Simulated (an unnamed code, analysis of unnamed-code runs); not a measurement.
# Re_Ti under the (010) surface of TiO2: energy against depth, part 2 of 2

How does the energy of Re_Ti change with depth under the (010) face of TiO2? Model: a cell of 96 host atoms with 1 Ti taken out and 1 Re put in, a symmetric slab with vacuum.

unnamed code; plane-wave PAW DFT, PBEsol; a slab with vacuum, neutral defects.

So far. Step 2 (The clean slab): On a dense mesh the slab's energy differs by under 1 meV an atom, so the sampling is kept; the layers are compared at one sampling, where most of this error should cancel, which was not tested. Step 3 (Does the supercell reconstruct?): Atoms end at most 0.00 Å from the small cell's positions, so the small cell's structure is at least a local minimum.

In doubt: warnings of the run leave room for a lower electronic state (step 4), so energies may not be the lowest and differences between runs may mislead.

**4. The defect, layer by layer (continued)**

Level of this step: plane-wave PAW DFT, PBEsol, periodic cell with vacuum; relaxation of a neutral defect in a slab; PAW set soft_1 (unnamed code).

Relaxation path:

```tsv
step	energy less that of the first step (eV)	largest force component (eV/Å)
1	0.0000	3.6840
2	-1.6554	1.3029
3	-2.1359	0.5114
4	-2.2528	0.5605
5	-2.3923	0.3622
6	-2.4411	0.2357
7	-2.3769	1.3986
8	-2.4761	0.1189
9	-2.4787	0.1312
10	-2.4813	0.1083
11	-2.4827	0.0789
12	-2.4846	0.0699
13	-2.4870	0.0607
14	-2.4891	0.0688
15	-2.4912	0.0412
16	-2.4900	0.1269
17	-2.4927	0.0586
18	-2.4932	0.0572
19	-2.4946	0.0284
20	-2.4946	0.0282
```

Relaxation steps 7, 16 were tried and not accepted.

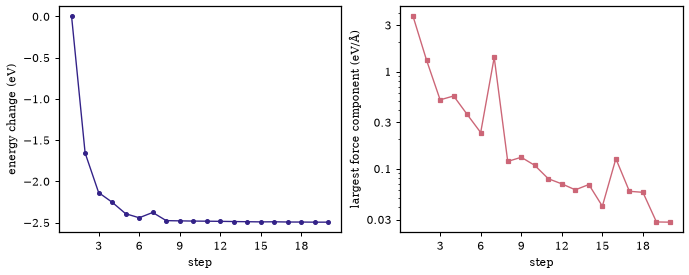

Energy and largest force along the relaxation.

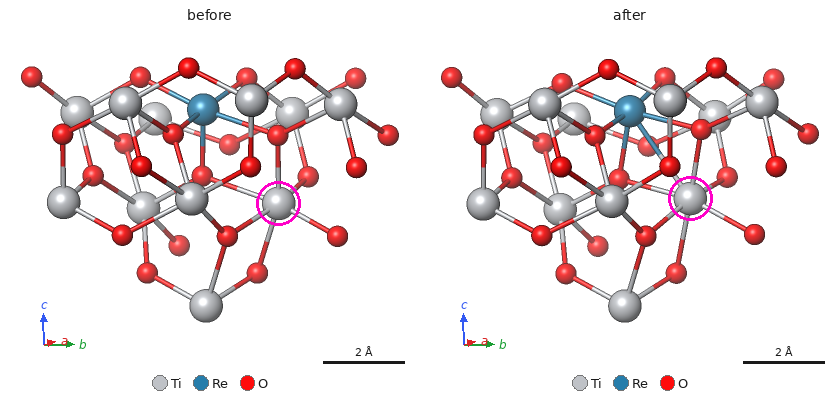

Before and after: the atoms that start within 5 Å of the centre. Ti32, which moves most, is ringed if it is among them.

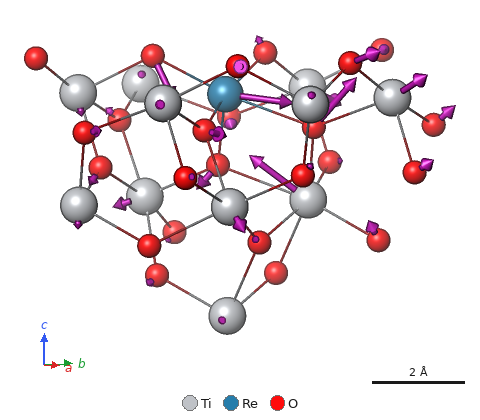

Displacements in the relaxation from the typed sites near the centre, exaggerated, the mean shift taken out; the longest in the cell stands for 0.22 Å.

The atoms that moved most (Å, from the sites as typed, ahead of the random displacement, the mean shift of all atoms taken out):

```tsv
atom	dx	dy	dz	length
Ti32	-0.061	-0.163	0.131	0.218
O94	0.105	0.102	0.161	0.217
Re6	0.112	0.169	-0.025	0.204
O17	0.065	0.042	-0.135	0.156
O95	0.132	0.038	0.042	0.144
Ti79	0.117	0.050	0.066	0.143
Ti31	-0.048	0.120	-0.053	0.139
O89	0.081	0.057	0.068	0.120
```

Neighbours of Re6 at the end:

```tsv
atom	distance (Å)
O47	1.824
O17	1.883
O19	1.899
O94	2.016
O68	2.017
Ti32	2.643
Ti31	3.316
O45	3.364
O21	3.383
O66	3.387
```

All relaxations:

```tsv
layer	depth (Å)	moment (μB)	outcome	structures computed	largest displacement from the input (Å)	time
1	0.84	1	converged	20	0.22	1.9 min
2	3.17	1	converged	14	0.20	70 s
```

The relaxation ends 26 meV an atom lower than the displaced start, with a largest force component of 0.028 eV/Å.

**5. Energies and states**

Single points on the relaxed structures give the energies, all at one sampling, and show where the defect's states lie.

Input file layer2_M1.point.pbesol/input.yaml:

```yaml
crystal:
  lattice:
    - [9.0907, 0.0, 0.0]
    - [0.0, 11.039238, 0.0]
    - [0.0, 0.0, 22.0]
  atoms:
    - { symbol: Ti, position: [0.2169553, 0.33091824, 0.33502867] }
    - { symbol: Ti, position: [0.47912638, 0.41790848, 0.4403197] }
[... 29 atom lines left out ...]
    - { symbol: Re, position: [0.50809251, 0.56921072, 0.56040698] }
[... 6 atom lines left out ...]
    - { symbol: O, position: [0.38961081, 0.56316605, 0.48154884] }
[... 5 atom lines left out ...]
    - { symbol: O, position: [0.37007284, 0.68141439, 0.59126356] }
[... 20 atom lines left out ...]
    - { symbol: O, position: [0.61111629, 0.44038669, 0.51888891] }
[... 27 atom lines left out ...]
    - { symbol: O, position: [0.62151752, 0.56948969, 0.63776392] }
[... 1 atom line left out ...]
    - { symbol: O, position: [0.63861885, 0.68681179, 0.52254146] }
basis:
  ecutwfc: 420
  xc_grid: 2
hamiltonian:
  xc: pbesol
  pseudopotentials: { kind: paw, paw: { folder: soft_1 }, xc_functional: pbe }
kpoints:
  mp_grid: { grid: [2, 2, 1] }
magnetization:
  spin_polarized: true
  initial_magnetization: 1
  spin_locking: { lock_magnetization: hard }
scf:
  occupations: { method: fermi_dirac, width: 0.01 }
  max_iter: 80
output:
  forces: true
  eigenvalues: true
  eigenstates: { localisation: true }
  populations: true
checkpoint:
  write: "../layer2_M1.point.pbesol.run"
  compress: false
  write_wavefunctions: false
  write_every: 100000
```

Run with:

```console
dft run input.yaml --threads 32 --pin off --max-ram 84787MiB --backend cuda --events-out ev --progress --plain --runs-dir out --max-vram 78GiB
```

The program printed:

```text
[...]
Crystal: 96 atoms, lattice volume = 2207.797 Å³
Basis set: ecut = 420 eV, 43131 PW (Γ), exchange–correlation on 128×150×300 points (8 copies of the dense FFT grid, shifted against one another)
Bands: 482, of which v1, the nominal top of the filled ones, is band 386 counted from 1 (385 counted from 0)
[...]
spin=Collinear: Resta preconditioning applied to the charge; magnetization (m = ρ↑ − ρ↓) channel mixes plain (no charge-response kernel on spin).
SCF iter   2: F=—  HF=-123446.791238 eV  |F-HF|=—  |Δ(HF+E_count)|=    1.31e2  Δρ=1.92e-2 (↑1.88e-2 ↓1.92e-2)  dr2=3.51e1  dr2_m=9.24e-2  M=1.000 μB ∫|m|=1.041 μB  β_m=0.33  ethr=3.10e-3  ⟨swp⟩=4.0  H [...]
[...]
SCF iter   4: F=—  HF=-123440.135672 eV  |F-HF|=—  |Δ(HF+E_count)|=   4.86e-1  Δρ=9.71e-3 (↑9.63e-3 ↓9.71e-3)  dr2=1.04e1  dr2_m=5.30e-3  M=1.000 μB ∫|m|=1.089 μB  β_m=0.47  ethr=1.24e-3  ⟨swp⟩=4.1  H [...]
SCF iter   5: F=—  HF=-123438.750749 eV  |F-HF|=—  |Δ(HF+E_count)|=    1.38e0  Δρ=3.24e-3 (↑3.14e-3 ↓3.24e-3)  dr2=1.07e0  dr2_m=8.00e-4  M=1.000 μB ∫|m|=1.134 μB  β_m=0.50  ethr=1.24e-3  ⟨swp⟩=6.0  H [...]
[...]
SCF 1 converged in 19 iterations: F = -123438.703595 eV  dr2 = 5.32e-9
[...]
SCF converged after 19 iterations
[...]
--- Löwdin populations: 96 sites ---
[...]
spilling = 0.003443 (of n_electrons = 771.000000)
[...]
```

Elapsed: 14 s, on 1 × NVIDIA GB200 with 32 threads of Arm Neoverse V2, shared host; peak memory 5.4 GiB.

States next to the filling edge at the first k-point, on the run's own zero (eigenstates.tsv). The participation number counts the atoms that a state is spread over, of 96; bands count from 0.

```tsv
spin	band	energy (eV)	occupation	participation	largest share on	share
down	379	-0.100	1.00	23.6	O59	0.10
down	380	-0.014	1.00	22.1	O10	0.08
down	381	0.011	1.00	20.2	O17	0.09
down	382	0.128	1.00	39.2	O23	0.05
down	383	0.205	1.00	52.8	O17	0.03
down	384	1.884	1.00	5.4	Re32	0.38
down	385	2.434	0.00	6.5	Re32	0.36
down	386	2.575	0.00	6.7	Re32	0.36
down	387	2.833	0.00	19.8	Ti53	0.14
down	388	2.860	0.00	25.2	Ti8	0.10
down	389	2.887	0.00	31.4	Ti50	0.08
up	380	-0.015	1.00	21.2	O10	0.08
up	381	0.009	1.00	20.2	O17	0.09
up	382	0.126	1.00	38.5	O23	0.05
up	383	0.203	1.00	52.1	O17	0.03
up	384	1.719	1.00	5.2	Re32	0.39
up	385	1.967	1.00	4.1	Re32	0.47
up	386	2.260	0.00	5.6	Re32	0.39
up	387	2.819	0.00	18.0	Ti53	0.16
up	388	2.853	0.00	26.7	Ti8	0.11
up	389	2.879	0.00	29.4	Ti5	0.09
up	390	2.904	0.00	24.0	Ti74	0.14
```

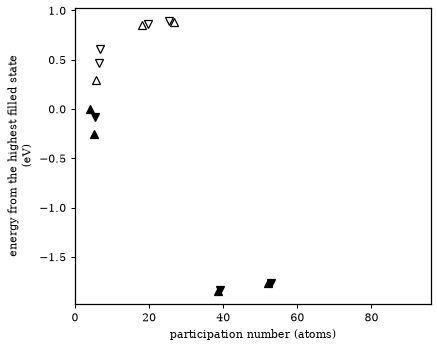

States next to the filling edge at the first k-point: energy against spread. Filled marks are occupied, open marks empty; triangles up and down are the spins.

Under PBEsol, periodic cell with vacuum at the first k-point of a 2×2×1 Γ-centred mesh, the highest filled state is spin up, spread over 4 of 96 atoms, and the lowest empty one, 0.29 eV above it, is spin up, spread over 6 of 96 atoms.

The largest moments in the atoms' spheres: Re32 0.37, O94 0.05, Ti31 0.04, O66 0.03, Ti6 -0.02, Ti53 0.02 μB.

Against the clean slab and Ti (hcp) and Re (hcp):

```tsv
layer	depth (Å)	total moment (μB)	formation energy (eV)	against the deepest layer (eV)
1	0.84	1	6.08	0.17
2	3.17	1	5.91	0.00
```

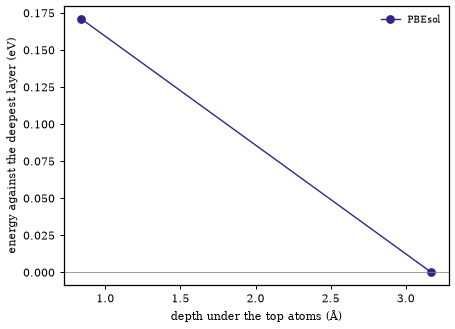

Lowest energy of the defect in each layer, against the deepest one.

**6. Summary of results**

| Property | Result |
| --- | --- |
| highest less deepest of the layers obtained (PBEsol) | 0.17 eV |
| layer of the lowest energy (PBEsol) | 2 |

**Reading.** Under PBEsol Re_Ti is 0.17 eV higher in layer 1 than in layer 2, 3.2 Å down, so of the sites run the one at the surface is the less favoured. The clean slab's gap at this sampling is 2.61 eV. Limits: neutral states alone; one site a layer, which need not be the same crystallographic site in every layer, at most four layers; one defect on one side of the slab, 9.1 Å from its images and with no dipole correction; the deepest layer of so thin a slab is not yet bulk, and the thickness was not varied; the in-plane lattice is the database's, not relaxed here; no adsorbates, no temperature.

[Logs are printed without paths, hosts, clocks, repeated set-up lines and the standing remarks that a program may print on its own settings, such as how far it seeks lower states.]

[Hosts, paths, dates, database ids (printed as entryN), source tags and the programs' standing remarks are cut or masked in the printed files.]

[Maps of the electrostatic potential energy from the unnamed code leave out the sawtooth potential of an applied field or a dipole correction, so their vacuum need not be flat.]
